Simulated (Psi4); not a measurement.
# C2H4O (oxirane): M06-L/def2-SVPD

Aim: the vertical electron affinity of C2H4O (oxirane) at M06-L/def2-SVPD, from 2 runs. 

The results are computed with Psi4 1.11.

**Measured values to compare with.**

From NIST CCCBDB, for the gas: dipole moment 1.89 D.

How close the calculation comes is told below.

## 1. The molecule

The species is C2H4O (7 atoms), meant as a singlet with charge 0. As SMILES, `C1CO1`. The coordinates come from a PBE0-D4/def2-TZVP relaxation.

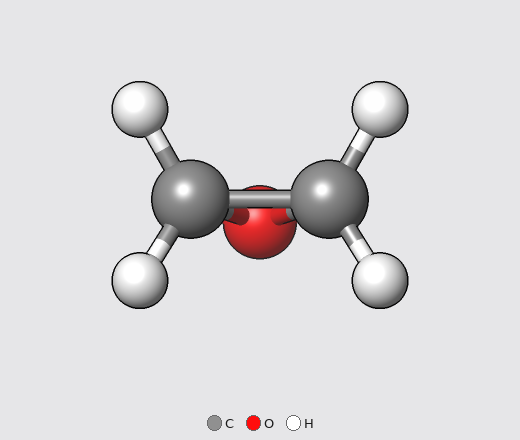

The structure, seen from a chosen angle (carbon grey, oxygen red, hydrogen white).

## 2. A single-point energy at M06-L/def2-SVPD

Contents of job.in:

```
memory 1600 MB

molecule geom {
  C     -0.604500    -0.272900    -0.303700
  C      0.650000     0.164200     0.297000
  O     -0.339900     1.100600    -0.086300
  H     -0.619200    -0.584700    -1.344900
  H     -1.378400    -0.703100     0.326900
  H      0.797000     0.054800     1.368500
  H      1.556200     0.173200    -0.303300
  symmetry c1
}

set {
  puream true
  e_convergence 1e-09
  d_convergence 1e-08
  scf_type pk
  dft_radial_points 99
  dft_spherical_points 590
}

e, wfn = energy("m06-l/def2-SVPD", return_wfn=True)
oeprop(wfn, "QUADRUPOLE", "LOWDIN_CHARGES", "WIBERG_LOWDIN_INDICES", title="M06-L")
print_variables()
```

The run is started by

```sh
$ psi4 -n 1 job.in job.out
```

job.out:

```text
[...]
  Running in c1 symmetry.
[...]
  Nuclear repulsion =   75.707398097894185
[...]
  Multiplicity = 1
[...]
  Nalpha       = 12
  Nbeta        = 12
[...]
    Number of basis functions: 95
[...]
   @RKS iter   1:  -153.47391167597888   -1.09667e-01   6.31908e-03 DIIS/ADIIS
[...]
   @RKS iter  11:  -153.66417801579308   -5.40012e-13   7.71717e-09 DIIS
[...]
    Orbital Energies [Eh]
    ---------------------
    Doubly Occupied:
       1A    -18.998435     2A    -10.115963     3A    -10.115740
       4A     -1.050816     5A     -0.637000     6A     -0.593033
       7A     -0.478142     8A     -0.454774     9A     -0.374613
      10A     -0.349304    11A     -0.292474    12A     -0.243101
[...]
  @RKS Final Energy:  -153.66417801579308
   => Energetics <=
    Nuclear Repulsion Energy =             75.7073980978941847
    One-Electron Energy =                -357.7096597164893979
    Two-Electron Energy =                 149.2301898909788065
    DFT Exchange-Correlation Energy =     -20.8921062881766986
    Empirical Dispersion Energy =           0.0000000000000000
    VV10 Nonlocal Energy =                  0.0000000000000000
    Total Energy =                       -153.6641780157930839
[...]
 Multipole Moments:
 ------------------------------------------------------------------------------------
     Multipole            Electronic (a.u.)      Nuclear  (a.u.)        Total (a.u.)
 ------------------------------------------------------------------------------------
 L = 1.  Multiply by 2.5417464519 to convert [e a0] to [Debye]
 Dipole X            :         -0.5078366            0.7182576            0.2104210
 Dipole Y            :          1.6170513           -2.2872290           -0.6701777
 Dipole Z            :         -0.1162378            0.1643550            0.0481172
 Magnitude           :                                                    0.7040812
 L = 2.  Multiply by 1.3450342976 to convert [e a0^2] to [Debye ang]
 Quadrupole XX       :        -51.1894326           38.6248190          -12.5646136
 Quadrupole XY       :         -2.3207375            3.1443915            0.8236540
[...]
```

Wall time 25 s (1 thread of Intel Xeon 6975P-C (Granite Rapids), shared host); peak memory 0.82 GiB.

## 3. The doublet anion: energy and forces at UM06-L/def2-SVPD

Contents of c2h4o.xyz:

```xyz
7
C2H4O
C     -0.604500    -0.272900    -0.303700
C      0.650000     0.164200     0.297000
O     -0.339900     1.100600    -0.086300
H     -0.619200    -0.584700    -1.344900
H     -1.378400    -0.703100     0.326900
H      0.797000     0.054800     1.368500
H      1.556200     0.173200    -0.303300
```

Contents of c2h4o.py:

```python
import psi4

psi4.set_memory(1600000000)
psi4.set_num_threads(1)
psi4.set_output_file('run.log', False)

with open('c2h4o.xyz') as f:
    atoms = ''.join(f.readlines()[2:])
molecule = psi4.geometry('-1 2\n' + atoms + 'symmetry c1')

psi4.set_options({
    'reference': 'uks',
    'puream': True,
    'e_convergence': 1e-09,
    'd_convergence': 1e-08,
    'scf_type': 'pk',
    'dft_radial_points': 99,
    'dft_spherical_points': 590,
    'maxiter': 100,
})

e_tot, wfn = psi4.gradient('m06-l/def2-SVPD', molecule=molecule, return_wfn=True)
psi4.oeprop(wfn, 'QUADRUPOLE', 'MAYER_INDICES', 'MULLIKEN_CHARGES', title='M06-L')
print('gradient / Eh bohr^-1')
print(e_tot.np.round(6))
print(f'energy = {wfn.energy():.10f} Eh')
for k, v in sorted(psi4.core.scalar_variables().items()):
    print(f'{k:45s} {v:18.10f}')
```

The run is started by

```sh
$ python c2h4o.py
```

run.log, cut to the lines that bear on the results:

```text
[...]
  Running in c1 symmetry.
[...]
  Nuclear repulsion =   75.707398097894185
[...]
  Multiplicity = 2
[...]
  Nalpha       = 13
  Nbeta        = 12
[...]
    Number of basis functions: 95
[...]
   @UKS iter   1:  -153.02889577384263    3.35349e-01   9.40887e-03 ADIIS/DIIS
[...]
   @UKS iter  22:  -153.57233629632367    7.98650e-11   6.45530e-09 DIIS
[...]
   @S^2 Observed:                7.522811087E-01
[...]
  @UKS Final Energy:  -153.57233629632367
   => Energetics <=
    Nuclear Repulsion Energy =             75.7073980978941847
    One-Electron Energy =                -361.8833302009409181
    Two-Electron Energy =                 153.6029050293807927
    DFT Exchange-Correlation Energy =     -20.9993092226576969
    Empirical Dispersion Energy =           0.0000000000000000
    VV10 Nonlocal Energy =                  0.0000000000000000
    Total Energy =                       -153.5723362963236696
  UHF NO Occupations:
  HONO-2 :   11  A 1.9996942
  HONO-1 :   12  A 1.9996502
[...]
  -Total Gradient:
     Atom            X                  Y                   Z
    ------   -----------------  -----------------  -----------------
       1       -0.006469603922    -0.007736775386    -0.003519396157
       2        0.009540338965    -0.002123017913     0.004181192248
       3        0.002521556917    -0.007985125972     0.000571977219
       4       -0.002821882042     0.004707778970     0.009469099960
       5        0.004969681617     0.005908581224    -0.007710548656
       6        0.000038842186     0.004187248207    -0.010063902622
       7       -0.007758615405     0.002976573999     0.007076227720
[...]
 Multipole Moments:
 ------------------------------------------------------------------------------------
     Multipole            Electronic (a.u.)      Nuclear  (a.u.)        Total (a.u.)
 ------------------------------------------------------------------------------------
[...]
```

The script printed:

```text
gradient / Eh bohr^-1
[[-6.4700e-03 -7.7370e-03 -3.5190e-03]
 [ 9.5400e-03 -2.1230e-03  4.1810e-03]
 [ 2.5220e-03 -7.9850e-03  5.7200e-04]
 [-2.8220e-03  4.7080e-03  9.4690e-03]
 [ 4.9700e-03  5.9090e-03 -7.7110e-03]
 [ 3.9000e-05  4.1870e-03 -1.0064e-02]
 [-7.7590e-03  2.9770e-03  7.0760e-03]]
energy = -153.5723362963 Eh
CURRENT ENERGY                                   -153.5723362963
CURRENT REFERENCE ENERGY                         -153.5723362963
DD SOLVATION ENERGY                                 0.0000000000
DFT FUNCTIONAL TOTAL ENERGY                      -153.5723362963
DFT TOTAL ENERGY                                 -153.5723362963
DFT VV10 ENERGY                                     0.0000000000
DFT XC ENERGY                                     -20.9993092227
GRID ELECTRONS ALPHA                               13.0000006470
GRID ELECTRONS BETA                                12.0000000465
GRID ELECTRONS TOTAL                               25.0000006935
NUCLEAR REPULSION ENERGY                           75.7073980979
ONE-ELECTRON ENERGY                              -361.8833302009
PCM POLARIZATION ENERGY                             0.0000000000
PE ENERGY                                           0.0000000000
SCF ITERATION ENERGY                             -153.5723362963
SCF ITERATIONS                                     22.0000000000
SCF TOTAL ENERGY                                 -153.5723362963
TWO-ELECTRON ENERGY                               153.6029050294
XC GRID RADIAL POINTS                              99.0000000000
XC GRID SPHERICAL POINTS                          590.0000000000
XC GRID TOTAL POINTS                           391207.0000000000
```

Run time: 73 s. Hardware: 1 thread of Intel Xeon 6975P-C (Granite Rapids), shared host; peak memory 0.82 GiB.

## 4. Results

Level: M06-L/def2-SVPD.

```
                                         quantity          value
                      singlet C2H4O: total energy  -153.66418 Eh
                     singlet C2H4O: dipole moment         1.79 D
                       singlet C2H4O: HOMO energy       -6.62 eV
                       singlet C2H4O: LUMO energy        0.92 eV
                     singlet C2H4O: HOMO–LUMO gap        7.53 eV
                      doublet anion: total energy  -153.57234 Eh
doublet anion: HOMO energy (highest over α and β)        3.80 eV
 doublet anion: LUMO energy (lowest over α and β)        4.50 eV
                              doublet anion: ⟨S²⟩          0.752
          doublet anion: largest force on an atom     0.563 eV/Å
vertical electron affinity (to the doublet anion)      -2.499 eV
```

The anion lies 2.50 eV (58 kcal/mol) above the neutral: the electron isn't bound at this level, and such a value depends on the basis. At M06-L/def2-SVPD: The measured dipole moment is 1.89 D (NIST CCCBDB); the computed value is 0.10 D (5 %) too low. The HOMO (doublet anion) lies at positive energy, 3.80 eV, from the functional's self-interaction, a short basis or an electron that isn't bound; only total energies against the neutral tell.
